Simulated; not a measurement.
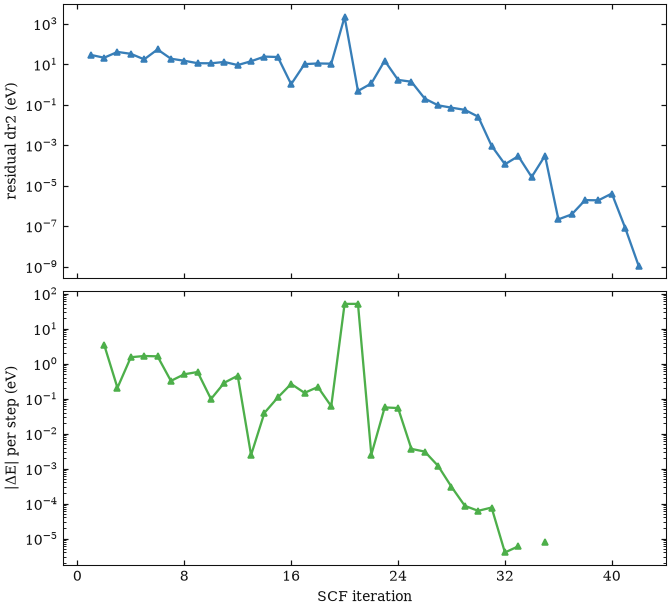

The plot shows the SCF iterations of a calculation: density residual dr2, step-to-step change of the Harris–Foulkes energy. Energy differences below 3 × 10⁻⁶ eV aren't drawn. dr2 is the charge part; the magnetisation has a residual of its own.

Ga4N4F (slab, 9 atoms in the cell), run with an electronic-structure code.

```
crystal:
  lattice:
    - [3.1825784858, 0.0, 0.0]
    - [-1.5912892429, 2.7561938182, 0.0]
    - [0.0, 0.0, 27.4179595827]
  atoms:
    - { symbol: "N", position: [0.3333333333, 0.6666666667, 0.3100157754] }
    - { symbol: Ga, position: [0.6666666667, 0.3333333333, 0.3333515916] }
    - { symbol: "N", position: [0.6666666667, 0.3333333333, 0.404578357] }
    - { symbol: Ga, position: [0.3333333333, 0.6666666667, 0.4279141731] }
    - { symbol: "N", position: [0.3333333333, 0.6666666667, 0.5015475037] }
    - { symbol: Ga, position: [0.6666666667, 0.3333333333, 0.5217419657] }
    - { symbol: "N", position: [0.6666666667, 0.3333333333, 0.5965440611] }
    - { symbol: Ga, position: [0.3333333333, 0.6666666667, 0.6172606048] }
    - { symbol: F, position: [0.3333333333, 0.6666666667, 0.7068456622], spin: 1.0 }
  symmetry: { detect: false }
basis:
  ecutwfc: 420
kpoints:
  mp_grid: { grid: [9, 9, 1] }
hamiltonian:
  xc: pbesol
scf:
  occupations: { method: tetrahedron_uncorrected }
  mixing: { algorithm: broyden, beta: 0.2, ndim: 16 }
output:
  forces: true
  eigenvalues: true
  stress: true
magnetization:
  spin_polarized: true
efield:
  axis: 3
  dipole_correction: true
  ramp_width: 0.04
```

Command:
```bash
dft run input.yaml --threads 4 --pin off --max-ram 10240MiB --backend cpu --events-out ev --progress --plain --runs-dir out
```

Q: Did the calculation converge?

A: The run converged; it took 42 iterations. The residual falls unevenly and jumps up by a factor of two or more 9 times on the way down, most sharply at step 20 (by a factor of about 200). The program keeps the magnetisation out of the quasi-Newton mixer until iteration 19 and then restarts the mixer with it. The program put off closing at iteration 41, as the moment had not settled.

The run behind this (9 atoms in its input) needed 80 s (wall time) on 4 threads of Arm Neoverse V1, with a peak memory of 1 GiB. The host was shared, so the time is rough. The program was a development build.
